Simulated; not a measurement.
# Beyond Born charges in BP

How large are the quadrupole terms of the long-range electron–phonon coupling in BP?

Program: an electronic-structure code. Level of theory: DFT LDA, scalar-relativistic, plane waves, norm-conserving pseudopotentials. Results are calculated unless marked as measured.

**Measured values to reproduce.**

“Boron phosphide under pressure: in situ study by Raman scattering and X-ray diffraction” (2015, arxiv:1505.05714) reports for BP, zinc blende, by Raman scattering, 514.5 nm, backscattering (synthetic BP; powder or crystal not specified, 300 K): Raman mode (TO at Gamma (T2), ambient spectrum) 794 cm⁻¹ [very weak band; the pressure fit in the same paper quotes about 797 cm-1].

**1. Set-up**

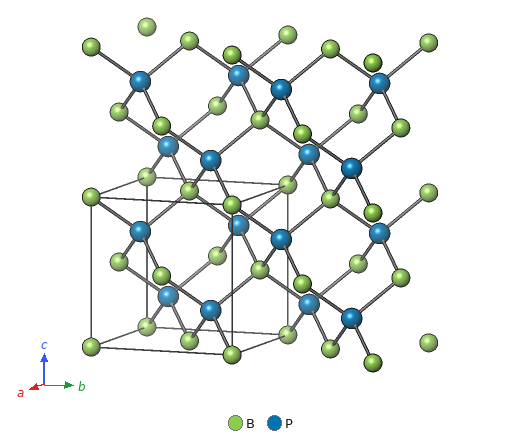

Start, viewed slightly off an axis; boron green, phosphorus blue. 1×2×2 cells are drawn. This picture shows the conventional cell, with its axes. Bonds to atoms that aren't drawn are left out. Some periodic images of atoms are drawn too.

**2. Run at the given cell**

The cell keeps its given size, so that the results do not carry the functional's error in volume. Symmetry or small forces leave the ions in place.

Input file input.yaml:

```yaml
crystal:
  lattice:
    - [0.0, 2.269, 2.269]
    - [2.269, 0.0, 2.269]
    - [2.269, 2.269, 0.0]
  atoms:
    - { symbol: B, position: [0.0, 0.0, 0.0] }
    - { symbol: P, position: [0.75, 0.75, 0.75] }
kpoints:
  mp_grid: { grid: [10, 10, 10] }
hamiltonian:
  xc: lda
  pseudopotentials: { kind: nc }
scf:
  occupations: { method: gaussian, width: 0.02 }
output:
  forces: true
  stress: true
  eigenvalues: true
  populations: true
  write_density: true
  write_potential: true
  elf: true
  volumetric_format: npy
```

Started as:

```bash
> dft run input.yaml --threads 8 --pin off --max-ram 14336MiB --backend cpu --events-out ev --progress --plain --runs-dir out
```

Numbers of over 12 decimals in the logs are rounded to 6 here.

Output:

```text
Engine: dft, aarch64-unknown-linux-gnu
Pseudopotentials: kind: nc
Pseudopotential: B, nc, valence charge 3, recommended cutoff 1034.032677 eV (normal), B.nc.paw (PseudoDojo's, or run here from an input of PseudoDojo's)
Pseudopotential: P, nc, valence charge 5, recommended cutoff 653.07327 eV (normal), P.nc.paw (PseudoDojo's, or run here from an input of PseudoDojo's)
Functional definition: SPW92
  exchange = slater_x
  correlation = pw_c
Crystal: 2 atoms, lattice volume = 23.363 Å³
Basis set: ecut = 1034.032677 eV, 1807 PW (Γ)
Bands: 8, of which v1, the nominal top of the filled ones, is band 4 counted from 1 (3 counted from 0)
Symmetry: 24 space group operations
Space group: F-43m (ITA 216), of the structure as read, at distance tolerance 2.9e-5 Å
k-points: 47 of 1000 (time reversal used)
Non-local potential: B, projectors of the file, l = 0: 2, l = 1: 2
Non-local potential: P, projectors of the file, l = 0: 2, l = 1: 2, l = 2: 2
Initial density: superposition of atomic densities (chi_scale 0.1, normalization cell, long waves kept (reshape's long-wave potential 0.00 eV rms))
Initial wavefunctions: pseudopotential atomic-orbital guess
Functional: x = slater, c = lda
SCF iter   1: F=—  HF=-271.446730 eV  |F-HF|=—  |Δ(HF+E_count)|=         —  Δρ=9.47e-2  dr2=2.37e0  ethr=3.10e-3  ⟨swp⟩=6.3  Hψ=3574  notcnv=0
preconditioner: auto → none  [insulator: Δε(μ)=2.011 eV  Ē_g=12.879 eV  σ=0.020 eV  W_gap=1.00  n_scr=0 (ndim 8)  ℏωp=21.7 eV  f_vac=0.000  D(μ)=0.00/eV (n_scr^D=0)  ε∞_Penn≈3.8]
SCF iter   2: F=—  HF=-270.680944 eV  |F-HF|=—  |Δ(HF+E_count)|=   7.66e-1  Δρ=3.02e-2  dr2=1.61e-1  ethr=3.10e-3  ⟨swp⟩=3.1  Hψ=1274  notcnv=0
SCF iter   3: F=—  HF=-270.635641 eV  |F-HF|=—  |Δ(HF+E_count)|=   4.53e-2  Δρ=1.18e-2  dr2=1.96e-2  ethr=2.01e-3  ⟨swp⟩=3.0  Hψ=742  notcnv=0
SCF iter   4: F=—  HF=-270.630803 eV  |F-HF|=—  |Δ(HF+E_count)|=   4.84e-3  Δρ=1.54e-3  dr2=2.48e-4  ethr=2.45e-4  ⟨swp⟩=2.8  Hψ=655  notcnv=0
SCF iter   5: F=—  HF=-270.630795 eV  |F-HF|=—  |Δ(HF+E_count)|=   7.99e-6  Δρ=9.92e-5  dr2=1.66e-6  ethr=3.10e-6  ⟨swp⟩=2.0  Hψ=485  notcnv=0
SCF iter   6: F=—  HF=-270.630795 eV  |F-HF|=—  |Δ(HF+E_count)|=   2.33e-7  Δρ=8.90e-6  dr2=8.25e-9  ethr=1.25e-9  ⟨swp⟩=11.5  Hψ=3080  notcnv=0
SCF iter   7: F=-270.630795 eV  HF=-270.630795 eV  |F-HF|=3.04e-11  |Δ(HF+E_count)|=   1.98e-9  Δρ=5.21e-7  dr2=6.33e-11  ethr=1.03e-10  ⟨swp⟩=6.1  Hψ=1900  notcnv=0
SCF 1 converged in 7 iterations: F = -270.630795 eV  dr2 = 6.33e-11
SCF converged after 7 iterations
Free energy (F): -270.630795 eV
Harris-Foulkes:  -270.630795 eV  (|F-HF|=3.04e-11)
Internal energy: -270.630795 eV  (E = F + TS)
E sigma→0 (E₀):  -270.630795 eV
Fermi energy:    9.622665 eV
--- Per-component energies (eV) ---
  E_band       = 20.485345
  E_kinetic    = 126.894922
  E_local      = -68.007466  (includes V_loc(G=0)·N_el)
  E_nonlocal   = 29.236093
  E_hartree    = 17.090587
  E_xc         = -90.353413
  E_vxc        = -101.819325  (∫ρ·V_xc dr)
  E_ewald      = -285.491518
  E_smearing   = -0.000000  (= −TS)
  E_closure    = 0.000000  (closes the sum)
  Σ components = -270.630795   (vs F -270.630795, Δ=0.00e0)
--- Forces (eV/Å), atoms counted from 1 ---
  atom   1  B     -0.00000000     0.00000000     0.00000000
  atom   2  P      0.00000000     0.00000000    -0.00000000
  max |Σ_I F_I| component: 2.96e-16 eV/Å
--- Stress (GPa, compression-positive) ---
       -5.535128      -0.000000      -0.000000
       -0.000000      -5.535128       0.000000
       -0.000000       0.000000      -5.535128
  P = ⅓ Tr σ = -5.5351 GPa (-55.351 kbar)
--- Band table (eV; the first three rows and the last of 47) ---
  k-point 0: bands = ["-6.3751", "9.0223", "9.0223", "9.0223", "12.4091", "12.4091", "12.4091", "16.3631"]
  k-point 1: bands = ["-6.1951", "7.7323", "8.7295", "8.7295", "12.8133", "12.8133", "12.8298", "16.8765"]
  k-point 2: bands = ["-5.6620", "5.4019", "8.1738", "8.1738", "13.0244", "13.5256", "13.5256", "18.0013"]
  k-point 46: bands = ["-1.2991", "1.0140", "3.4876", "3.6480", "13.5724", "14.3469", "17.2234", "17.6040"]
--- Löwdin populations: 2 sites ---
  site symbol       q [e]
     0      B      3.6537
     1      P      4.2902
  spilling = 0.007020 (of n_electrons = 8.000000)
```

It took 0.67 s on 8 threads of Arm Neoverse V2, shared host; peak memory 0.37 GiB.

In the SCF lines HF is the Harris–Foulkes energy and dr2 the Hartree energy of the density residual, in eV; the loop may stop once dr2 is under the threshold and the program's other checks hold. Hψ counts applications of the Hamiltonian.

Numbers from this step:

```yaml
free_energy: -270.6308 eV
pressure: -5.535 GPa
energy_per_atom: -135.3154 eV
volume_per_atom: 11.68 Å³
vbm_k: 0, 0, 0
cbm_k: 0, 0.4, 0.4
gap_on_the_ground_state_mesh: 1.201 eV
direct_gap_on_the_ground_state_mesh: 3.387 eV
```

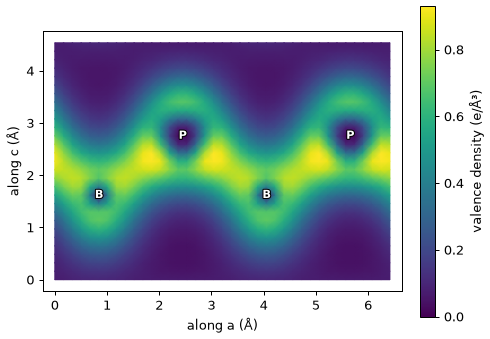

Valence density in the ac plane of a cell with a along [110], b along [-110] and c along [001] of the cube at fractional y = 0.000, with atoms of B and P within 0.2 Å of it. It is the smooth field of the valence electrons, not physical close to the nuclei. The map starts off the cell's origin, so that atoms lie inside it.

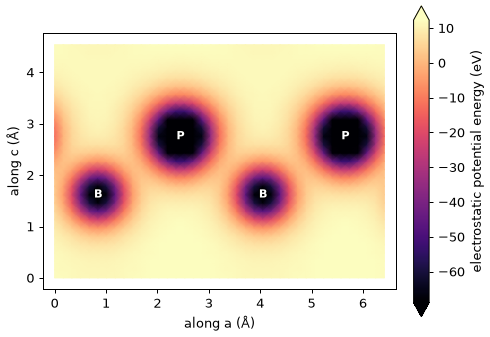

Electrostatic potential energy in the ac plane of a cell with a along [110], b along [-110] and c along [001] of the cube at fractional y = 0.000, with atoms of B and P within 0.2 Å of it. With pseudopotentials it is smooth inside the atoms' cores, unlike the true potential. The map starts off the cell's origin, so that atoms lie inside it.

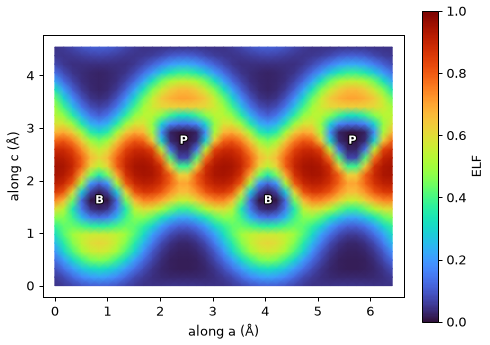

ELF in the ac plane of a cell with a along [110], b along [-110] and c along [001] of the cube at fractional y = 0.000, with atoms of B and P within 0.2 Å of it. It is the smooth field of the valence electrons, not physical close to the nuclei. The map starts off the cell's origin, so that atoms lie inside it.

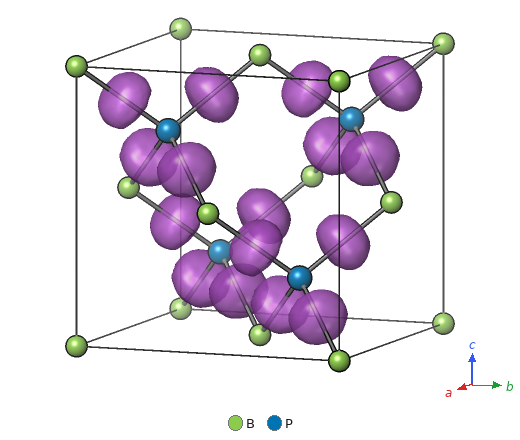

Surface of ELF = 0.85. Bonds to atoms that aren't drawn are left out.

At this level the gap is 1.20 eV on the k-mesh of the self-consistent run, which can miss the band edges.

**3. Dynamical quadrupoles, k-mesh 10×10×10**

Beyond the dipole, a moving atom induces a quadrupole, which enters the long-range coupling of acoustic modes.

input.yaml, the sections that differ from step 2:

```yaml
scf:
  occupations: { method: fixed }
output:
  eigenvalues: true
phonons:
  method: dfpt
  dielectric: true
  rigid_motions: translations
  dynamical_quadrupoles: true
# crystal, kpoints, hamiltonian: as in step 2
```

Output:

```text
[...]
Crystal: 2 atoms, lattice volume = 23.363 Å³
Basis set: ecut = 1034.032677 eV, 1807 PW (Γ), exchange–correlation on 72×72×72 points (8 copies of the dense FFT grid, shifted against one another)
Bands: 8, of which v1, the nominal top of the filled ones, is band 4 counted from 1 (3 counted from 0)
Symmetry: 24 space group operations
k-points: 171 of 1000 (irreducible under 4 space group operations, time reversal used)
[...]
SCF iter   1: F=—  HF=-271.446747 eV  |F-HF|=—  |Δ(HF+E_count)|=         —  Δρ=9.47e-2  dr2=2.37e0  ethr=3.10e-3  ⟨swp⟩=4.2  Hψ=9897  notcnv=0  defer=296
[...]
SCF iter   8: F=-270.630795 eV  HF=-270.630795 eV  |F-HF|=5.68e-14  |Δ(HF+E_count)|=  2.03e-11  Δρ=4.89e-8  dr2=2.43e-13  ethr=1.00e-12  ⟨swp⟩=4.0  Hψ=5994  notcnv=0
SCF 1 converged in 8 iterations: F = -270.630795 eV  dr2 = 2.43e-13
NSCF: frozen V_eff on 2 k-points
DFPT response loops at Γ: preconditioner auto → none (the input reference at scf.mixing.eps_inf says where Resta's filter doesn't serve); β = 0.50; Broyden in place of MSR1
phonons.dynamical_quadrupoles, q = [0.0130, 0.0213, 0.0181]: solved on the whole k mesh, with every displacement of the atoms that it solves, because it does not carry the k mesh onto itself
[...]
DFPT response loops at q = (0.013044, 0.021344, 0.018050) (fractional): preconditioner auto → none (the input reference at scf.mixing.eps_inf says where Resta's filter doesn't serve); β = 0.50; Anderson in place of MSR1; while a model of the screening serves, it and β = 1 on shorter waves in the place of filter and β
[...]
SCF converged after 8 iterations
Free energy (F): -270.630795 eV
[...]
Internal energy: -270.630795 eV  (E = F + TS)
E sigma→0 (E₀):  -270.630795 eV
Fermi energy:    9.022265 eV
[...]
--- Band table (eV; the first three rows and the last of 171) ---
[...]
--- Phonons (Γ-DFPT): 2 representative perturbations + reference, on 171 of 1000 k-points (Σ response iterations 11) ---
  k mesh reduced under 4 symmetry operations, with k and −k counted as one. Each operation leaves every solved perturbation unchanged. A smaller set is not considered because the run solves the response to a homogeneous field
  ASR residual: 2.380e-5 → 0.000e0 eV/Å²; symmetrization residual: 2.795e-6 eV/Å²
  ASR residual per site (eV/Å²): 2.38e-5 2.19e-5
  Γ frequencies (cm⁻¹): 0.00 0.00 0.00 793.77 793.77 793.77
  ε∞ (high-frequency dielectric tensor):
        9.105746     0.000000     0.000000
       -0.000000     9.105746     0.000000
        0.000000     0.000000     9.105746
  ε⁰ (static dielectric tensor: ions relaxed, cell fixed):
        9.225313     0.000000     0.000000
       -0.000000     9.225313     0.000000
        0.000000     0.000000     9.225313
  ε⁰ − ε∞ (ionic part):
        0.119567    -0.000000     0.000000
       -0.000000     0.119567     0.000000
        0.000000     0.000000     0.119567
  softest optical mode at Γ: 793.77 cm⁻¹; the repairs (sum rule, projections) moved no ω² at Γ by more than (1.01 cm⁻¹)²
  Born effective charges Z* (e; rows j = field, columns β = displacement):
    site 0:
        -0.53538    0.00000   -0.00000
         0.00000   -0.53538   -0.00000
        -0.00000   -0.00000   -0.53538
    site 1:
         0.53538   -0.00000    0.00000
        -0.00000    0.53538    0.00000
         0.00000    0.00000    0.53538
  Z* charge neutrality: 7.243e-6 e pre-enforcement
  k-mesh period / interband length: 32.1 Å / 2.28 Å = 14.08 at k = (0.0000, 0.0000, 0.0000), direct gap 3.387 eV — 14 or more, which is no proof of convergence
  optical modes at Γ without the LO–TO term, one row a degenerate level:
      ω (cm⁻¹)  modes    IR ((D/Å)²/amu)
        793.77      3             2.4757
  optical modes at Γ + LO–TO along q̂ = [1.0000, 0.0000, 0.0000]:
      ω (cm⁻¹)  modes    IR ((D/Å)²/amu)
        793.77      2             1.6505
        798.96      1             0.8252
  optical modes at Γ + LO–TO along q̂ = [0.0000, 1.0000, 0.0000]:
      ω (cm⁻¹)  modes    IR ((D/Å)²/amu)
        793.77      2             1.6505
        798.96      1             0.8252
  optical modes at Γ + LO–TO along q̂ = [0.0000, 0.0000, 1.0000]:
      ω (cm⁻¹)  modes    IR ((D/Å)²/amu)
        793.77      2             1.6505
        798.96      1             0.8252
  Dynamical quadrupoles Q (e·Å), at zero macroscopic field:
    site 0          xx        yy        zz        yz        xz        xy
      x         0.0000    0.0000    0.0000   -3.4219    0.0000   -0.0000
      y        -0.0000    0.0000   -0.0000   -0.0000   -3.4219    0.0000
      z         0.0000    0.0000    0.0000   -0.0000   -0.0000   -3.4219
    site 1          xx        yy        zz        yz        xz        xy
      x        -0.0000   -0.0000   -0.0000    3.4978   -0.0000    0.0000
      y         0.0000    0.0000    0.0000    0.0000    3.4978   -0.0000
      z        -0.0000   -0.0000    0.0000    0.0000    0.0000    3.4978
  Q's dependence on the step in q: 8.64e-3 e·Å; a scale of what the loops' stops leave: 4.03e-5 e·Å; fit residual: 2.69e-5 e·Å
  Born charges from the same solves miss those of the field response on the same k-mesh (before the sum rule is enforced) by 7.31e-3 e
  Clamped-ion proper piezoelectric tensor, from the sum of Q over the cell (C/m²):
                    xx        yy        zz        yz        xz        xy
      x        0.00000  -0.00000  -0.00000  -0.02601   0.00000  -0.00000
      y       -0.00000   0.00000  -0.00000   0.00000  -0.02601   0.00000
      z        0.00000  -0.00000   0.00000  -0.00000   0.00000  -0.02601
```

Run time: 2.4 min. Hardware: 8 threads; peak memory 5.9 GiB.

This step gave:

```
Γ frequencies : 0, 0, 0, 793.8, 793.8, 793.8 cm⁻¹ (negative: imaginary), no LO-TO term
point group   : -43m
```

ε∞:

```
9.11 0.00 0.00
0.00 9.11 0.00
0.00 0.00 9.11
```

Born charge (rows field, columns displacement) (e), principal values of the symmetric part by kind of site:

```tsv
atom	atoms with these values	low	middle	high	mean
B1	1	-0.5354	-0.5354	-0.5354	-0.5354
P2	1	0.5354	0.5354	0.5354	0.5354
```

In full for B1:

```
-0.5354  0.0000  0.0000
 0.0000 -0.5354  0.0000
 0.0000  0.0000 -0.5354
```

ε₀ (ions relaxed, fixed cell):

```
9.23 0.00 0.00
0.00 9.23 0.00
0.00 0.00 9.23
```

No LO-TO term; unit eigenvectors of the mass-weighted matrix. Modes at Γ, with each element's share of the kinetic energy:

```tsv
mode	frequency (cm⁻¹)	symmetry	B %	P %
1	0.0	T2	26	74
2	0.0	T2	26	74
3	0.0	T2	26	74
4	793.8	T2	74	26
5	793.8	T2	74	26
6	793.8	T2	74	26
```

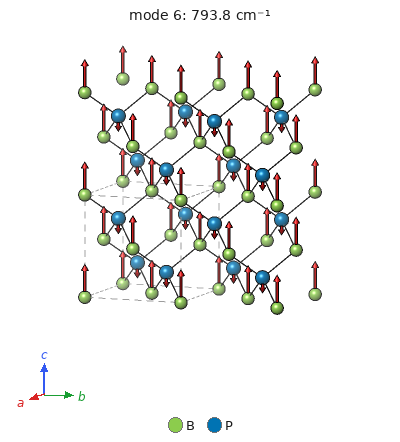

Displacement patterns of mode 6 at Γ; arrows are exaggerated. Bonds to atoms that aren't drawn are left out. 1×2×2 conventional cells are drawn. Some periodic images of atoms are drawn too.

Transverse modes. Infrared lines, with heights relative to the strongest:

```tsv
position (cm⁻¹)	label	IR intensity ((D/A)^2/amu), degenerate modes summed, relative
794	T2	100
```

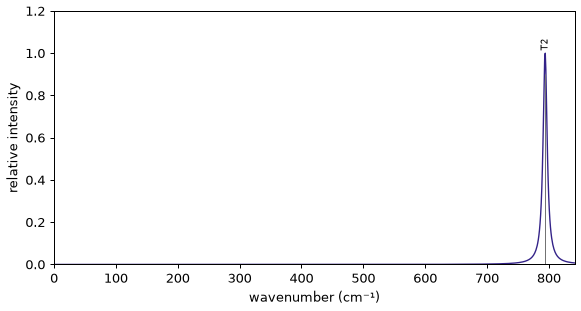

The infrared spectrum, broadened with Lorentzians of width 8 cm⁻¹; bars mark the lines.

The reflectivity, E along x has structure finer than the step of the table below, so its rows give means over 100 cm⁻¹, whole bins alone (the curve runs from 5 to 1320 cm⁻¹). Peaks (cm⁻¹: height): 790.5: 0.32.

Lorentz oscillators from the run's modes, damping 2 % of each frequency (typed, at least 3 cm⁻¹). Table of reflectivity, E along x by wavenumber; means over each step:

```tsv
wavenumber (cm⁻¹)	reflectivity, E along x
100	0.255
200	0.255
300	0.255
400	0.255
500	0.256
600	0.258
700	0.264
800	0.255
900	0.243
1000	0.248
1100	0.249
1200	0.250
```

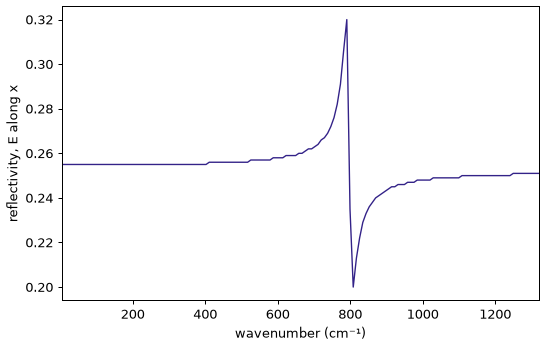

Reflectivity, E along x against wavenumber.

Quadrupole components over 0.05 e·Å (displacement β, moment γδ):

```tsv
atom	β	γδ	Q (e·Å)
B1	x	yz	-3.42
B1	y	xz	-3.42
B1	z	xy	-3.42
P2	x	yz	3.50
P2	y	xz	3.50
P2	z	xy	3.50
```

(Part 1 of 2 ends here.)

[Launcher and loader lines and one remark on files are left out of these logs.]

[Logs are printed without paths, hosts, clocks, repeated set-up lines and the standing remarks that a program may print on its own settings, such as how far it seeks lower states.]

[Hosts, paths, dates, database ids (printed as entryN), source tags and the programs' standing remarks are cut or masked in the printed files.]
